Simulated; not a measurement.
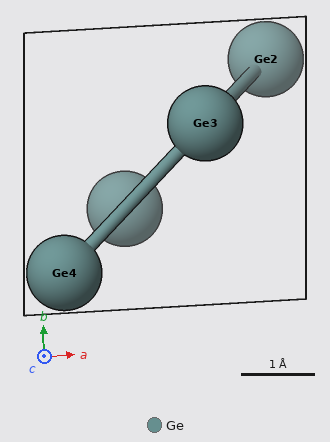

Figure 1. The input geometry (ball-and-stick view of the cell of the calculation, along the c axis; atoms are numbered from 1 in the order of the input).

## Single-point calculation, with input and output: Ge

System: Ge (4 atoms in the cell).
Method: DFT, PBE, plane waves, PAW, no spin polarisation.

The structure was made by a generator, so it may or may not be a known phase. Figures and captions count atoms from 1; the log counts them from 0 in places.

## Input
```yaml
crystal:
  lattice:
    - [2.8399414897, -2.6900652535, 0.2767114563]
    - [2.8399414897, 2.6900652535, 0.2767114563]
    - [-0.4930835004, 0.0, 5.0291248705]
  atoms:
    - { symbol: Ge, position: [0.3572999349, 0.3572999349, 0.2500003002] }
    - { symbol: Ge, position: [0.857290537, 0.857290537, 0.2500019189] }
    - { symbol: Ge, position: [0.6427000651, 0.6427000651, 0.7499996998] }
    - { symbol: Ge, position: [0.142709463, 0.142709463, 0.7499980811] }
basis:
  ecutwfc: 420
  precision: f64
kpoints:
  mp_grid: { grid: [12, 12, 10] }
hamiltonian:
  xc: pbe
scf:
  occupations: { method: gaussian, width: 0.1 }
  mixing: { preconditioner: resta, algorithm: anderson, beta: 0.3 }
  eigensolver: { kind: davidson }
output:
  forces: true
  eigenvalues: true
  stress: true
```

Machine: 1 thread of Arm Neoverse V1, 24 GiB of memory available, shared host.

Launched with:
```bash
dft run input.yaml --threads 1 --pin off --max-ram 2560MiB --backend cpu --events-out ev --progress --plain --runs-dir out
```

## What the program printed
```
Warning: the atoms were moved onto the symmetric positions of the space group found under crystal.symmetry.tolerance 1.0e-5 (fractional; no operation is sought that the atoms, as they stand in a round, miss by more than twice it, and no atom is moved by as much as it), and the run uses the moved positions. Before a round's move an operation carried an atom to 5.43e-5 Å from where it should land, the largest such distance. Atom 0 (counting from 0) moved farthest, by 2.71e-5 Å; the longest move in fractions of the cell, of whichever atom, is 0.66 of the tolerance, in 1 round. To run the atoms as typed, lower crystal.symmetry.tolerance until the operations that they miss are no longer found, or set crystal.symmetry.detect: false (a key that needs symmetry detection or time reversal refuses this as the deck is read). The positions used, in the order of the run's atom list: position: [0.35729523595, 0.35729523595, 0.25000110955]; position: [0.85729523595, 0.85729523595, 0.25000110955]; position: [0.64270476405, 0.64270476405, 0.74999889045]; position: [0.14270476405000002, 0.14270476405000002, 0.74999889045];
Engine: dft, aarch64-unknown-linux-gnu
Pseudopotentials: kind: paw
Pseudopotential: Ge, paw, valence charge 14, recommended cutoff 420 eV (normal), Ge.paw
Functional definition: PBE
  parameter kappa = 0.804
  parameter beta = 0.06672455060314922
  exchange = pbe_x(kappa = kappa, mu = beta*pi^2/3)
  correlation = pbe_c(beta = beta)
Crystal: 4 atoms, lattice volume = 77.575 Å³
Basis set: ecut = 420 eV, 1521 PW (Γ), exchange–correlation on 54×54×72 points (8 copies of the dense FFT grid, shifted against one another)
Bands: 34, of which v1, the nominal top of the filled ones, is band 28 counted from 1 (27 counted from 0)
Symmetry: 8 space group operations
Space group: P2/m (ITA 10), of the structure as read, at distance tolerance 4.3e-5 Å
k-points: 398 of 1440
Non-local potential: Ge, projectors of the file, l = 0: 2, l = 1: 2, l = 2: 3, l = 3: 1
PAW form: soft (Blöchl's): semilocal exchange-correlation on the pseudo side does not see the compensation charge
PAW one-centre angular grid: Ge, 590 points (default); XC on 64 Gauss nodes
Initial density: superposition of atomic densities (neutral atoms: chi_scale 0, normalization atom), corrected by the library's trained network
Initial wavefunctions: pseudopotential atomic-orbital guess
Functional: x = pbe(κ = 0.804, μ = 0.2195149727645171), c = pbe(β = 0.06672455060314922)
SCF iter   1: F=—  HF=-17178.965860 eV  |F-HF|=—  |Δ(HF+E_count)|=         —  Δρ=1.10e-3  dr2=5.71e-4  ethr=1.77e-3  ⟨swp⟩=6.2  Hψ=50323  notcnv=2
preconditioner: resta → none: no Penn estimate of ε∞ (the spectrum reads as a metal's), so the residual is mixed unfiltered; type scf.mixing.eps_inf to filter at a value of your own  [metal: Δε(μ)=0.002 eV  Ē_g=22.417 eV  σ=0.100 eV  W_gap=0.01  ℏωp=31.5 eV]
SCF iter   2: F=—  HF=-17178.966400 eV  |F-HF|=—  |Δ(HF+E_count)|=   5.39e-4  Δρ=7.53e-4  dr2=2.54e-4  ethr=1.02e-6  ⟨swp⟩=3.4  Hψ=35864  notcnv=0  defer=2  κ⁻¹=1.0e0(r=1)
iter 3 solved again at ethr=1.53e-8 eV; its pass at ethr=4.53e-7 eV (dr2=8.57e-6 eV) is discarded
SCF iter   3: F=—  HF=-17178.966565 eV  |F-HF|=—  |Δ(HF+E_count)|=   1.65e-4  Δρ=1.45e-4  dr2=8.79e-6  ethr=1.53e-8  ⟨swp⟩=3.1  Hψ=54066  notcnv=0  defer=2  κ⁻¹=6.0e-4(r=2)
SCF iter   4: F=—  HF=-17178.966611 eV  |F-HF|=—  |Δ(HF+E_count)|=   4.65e-5  Δρ=5.01e-5  dr2=1.19e-6  ethr=1.53e-8  ⟨swp⟩=3.0  Hψ=26264  notcnv=0  defer=2  κ⁻¹=3.2e-4(r=3)
SCF iter   5: F=-17178.966612 eV  HF=-17178.966612 eV  |F-HF|=1.10e-8  |Δ(HF+E_count)|=   4.11e-7  Δρ=1.11e-5  dr2=8.23e-8  ethr=2.12e-9  ⟨swp⟩=3.1  Hψ=28302  notcnv=0  defer=3
the search or the solves at the SCF's close seem to have found levels that the self-consistency loop had missed (the run counts 3). By its estimate they hold under 1e-12 electrons; where the run keeps them, the occupations were computed again with them
SCF 1 converged in 5 iterations: F = -17178.966612 eV  dr2 = 8.23e-8
  Residual-converged pass: ⟨swp⟩=3.2  Hψ=35822  notcnv=0  max |occ|·‖R‖ = 6.7e-6 eV (tolerance 6.7e-6 eV)  dr2=8.93e-8  dr2_onsite=5.55e-9  max |Δocc| = 7.9e-9
  greatest PAW one-centre occupation: 0.998 electrons in one spin orbital (limit 2), on the Ge atom at site 3 (counted from 0), in its partial waves of l = 2
```

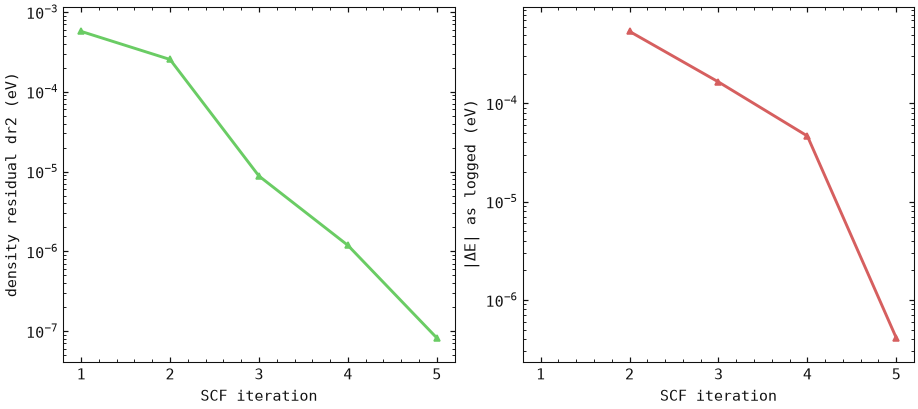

Figure 2. Convergence of the self-consistent field: density residual dr2 and size of the energy change against the SCF iteration. The residual falls at every step.

```
SCF converged after 5 iterations
Stability not checked: this state was not tested for a lower state beside it, because the mixer in use, unlike msr1, does not test its closes by its own steps (another_mixer; see scf.mixing.algorithm and scf.lower_state_search)
Free energy (F): -17178.966612 eV
Harris-Foulkes:  -17178.966612 eV  (|F-HF|=1.10e-8)
Internal energy: -17178.957849 eV  (E = F + TS)
E sigma→0 (E₀):  -17178.962230 eV
Entropy (-TS):   -0.008763 eV (-2.191 meV/atom)
Fermi energy:    10.521564 eV
--- Per-component energies (eV) ---
  E_band       = -479.033757
  E_kinetic    = 441.341884
  E_local      = -8719.561131  (includes V_loc(G=0)·N_el)
  E_nonlocal   = 1664.112366
  E_hartree    = 3812.750422
  E_xc         = -301.962512
  E_vxc        = -257.724613  (∫ρ·V_xc dr)
  E_paw        = -8069.192866  (= ΣΔE_a)
  E_vpaw       = -1232.703046  (= ΣTr[D̂ρ^β])
  E_aug_tail   = 0.001327  (compensation charges beyond the density's cutoff)
  E_ewald      = -6006.447339
  E_smearing   = -0.008763  (= −TS)
  E_closure    = 0.000000  (closes the sum)
  Σ components = -17178.966612   (vs F -17178.966612, Δ=0.00e0)
--- Forces (eV/Å), atoms counted from 1 ---
  atom   1  Ge    -0.00014027     0.00000000     0.00043744
  atom   2  Ge    -0.00014027     0.00000000     0.00043744
  atom   3  Ge     0.00014027    -0.00000000    -0.00043744
  atom   4  Ge     0.00014027    -0.00000000    -0.00043744
  max |Σ_I F_I| component: 1.04e-17 eV/Å
--- Stress (GPa, compression-positive) ---
       -0.002037       0.000000       0.006976
        0.000000      -0.004074       0.000000
        0.006976       0.000000       0.000005
  P = ⅓ Tr σ = -0.0020 GPa (-0.020 kbar)
--- Band table (eV; the first three rows and the last of 398) ---
  k-point 0: bands = ["-14.2149", "-14.2002", "-14.1403", "-14.1203", "-14.1187", "-14.1144", "-14.1067", "-14.1040", "-14.1039", "-14.1021", "-14.0742", "-14.0621", "-14.0379", "-14.0237", "-14.0133", "-13.9961", "-13.9884", "-13.9865", "-13.9211", "-13.9134", "-2.4243", "2.2394", "5.0402", "5.4631", "6.2278", "8.2016", "8.9325", "11.0193", "11.3034", "12.1545", "13.6666", "15.0241", "15.4333", "16.3456"]
  k-point 1: bands = ["-14.2134", "-14.1998", "-14.1409", "-14.1228", "-14.1200", "-14.1166", "-14.1135", "-14.1120", "-14.1009", "-14.0989", "-14.0737", "-14.0517", "-14.0367", "-14.0196", "-14.0153", "-13.9961", "-13.9894", "-13.9867", "-13.9207", "-13.9131", "-2.3669", "1.8616", "5.5168", "5.5318", "6.2760", "8.2313", "8.9338", "10.3834", "10.9026", "12.8952", "14.1544", "15.0768", "15.1675", "15.9980"]
  k-point 2: bands = ["-14.2094", "-14.1987", "-14.1424", "-14.1295", "-14.1272", "-14.1242", "-14.1231", "-14.1216", "-14.0932", "-14.0924", "-14.0726", "-14.0335", "-14.0333", "-14.0212", "-14.0110", "-13.9968", "-13.9916", "-13.9873", "-13.9196", "-13.9123", "-2.1947", "1.1148", "5.6762", "6.4136", "6.6187", "8.3164", "8.9313", "9.5072", "10.1482", "14.0832", "14.6814", "15.1544", "15.2179", "15.3637"]
  k-point 397: bands = ["-14.1959", "-14.1957", "-14.1435", "-14.1434", "-14.1078", "-14.1077", "-14.0965", "-14.0964", "-14.0607", "-14.0607", "-14.0533", "-14.0532", "-14.0369", "-14.0368", "-14.0043", "-14.0042", "-14.0013", "-14.0011", "-13.9638", "-13.9638", "2.4490", "2.4567", "2.8089", "2.8092", "5.1839", "5.1862", "6.1315", "6.1316", "14.3360", "14.3529", "14.5128", "14.5135", "18.3841", "18.3998"]
```

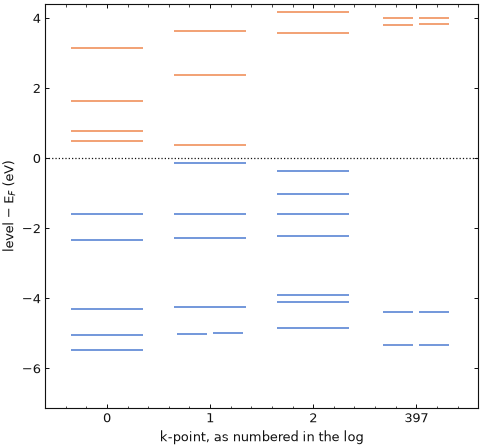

Figure 3. Kohn–Sham levels near the Fermi level (dotted) at the few k-points that the log prints; levels within 0.02 eV of each other stand side by side. The system is metallic on the full mesh.

## Summary

- outcome: converged
- space group (tolerance 0.01 Å): Pmma (51)
- electrons treated: 56
- free energy: −17178.9666 eV
- Fermi energy: 10.522 eV
- gap on the k-point mesh: none (metallic)
- pressure: 0.00 GPa
- largest force (length of the vector): under 0.001 eV/Å
- wall time: 67 s
- peak memory: 0.73 GiB

Settings chosen away from the usual ones: scf.mixing.preconditioner set to resta; scf.eigensolver.kind set to davidson; basis.precision set to f64; scf.mixing.algorithm set to anderson; scf.mixing.beta set to 0.3. The program warns: the structure was made exactly symmetric.
